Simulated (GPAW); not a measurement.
# X-ray absorption near the Sc K edge of ScB₂ beside the emission into the same level

ScB₂, hexagonal, space group P6/mmm (No. 191), a = 3.150 Å and c = 3.520 Å. The nearest neighbours of the Sc atom in question are 12 B at 2.53 Å. GPAW gave the spectrum, with LDA and dipole transitions into the empty bands. The core level stays filled, so the final states are those of the ground state. The lines are broadened by a Gaussian of 0.9 eV full width that widens to 3.5 eV at 25 eV.

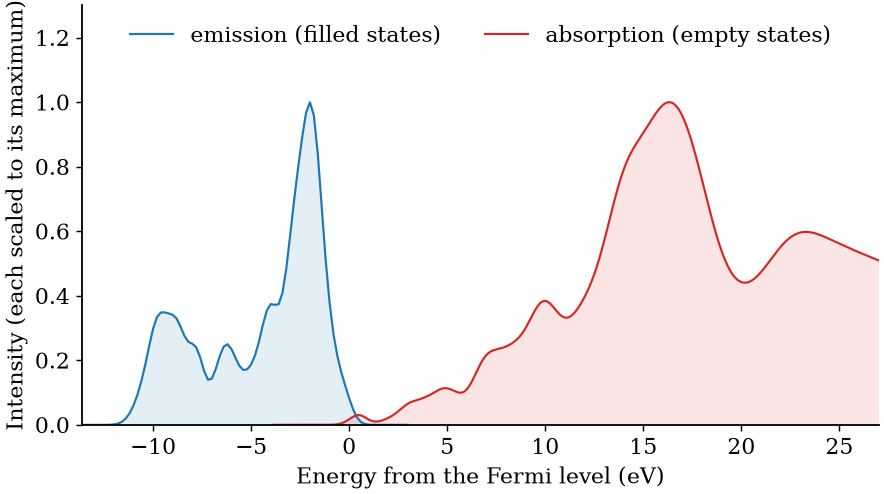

The emission is strongest 2.0 eV below the Fermi level, the absorption 16.3 eV above it. There is no gap on the mesh used, so the filled and empty parts meet. Both parts show the p character at the Sc atom: emission that of the filled bands, absorption that of the empty ones. Such bands belong to the neighbours as well. Quadrupole transitions into the 3d states, which add to the pre-edge, are left out. The missing core hole would change the absorption, in the first few eV most of all.

Unless a measurement is named, the values are calculated.

Run times and hardware (GPAW, LDA, ScB2, 3 atoms, cutoff 430 eV), all on 4 MPI ranks of Intel Xeon 6975P-C (Granite Rapids), shared host:

| run | k-mesh | spectrum's k-mesh | empty bands | wall time |
| --- | --- | --- | --- | --- |
| SCF | 9×9×7 | – | – | 9.2 s |
| core-level spectrum | 12×12×10 | 9×9×7 | 26 | 22 s |
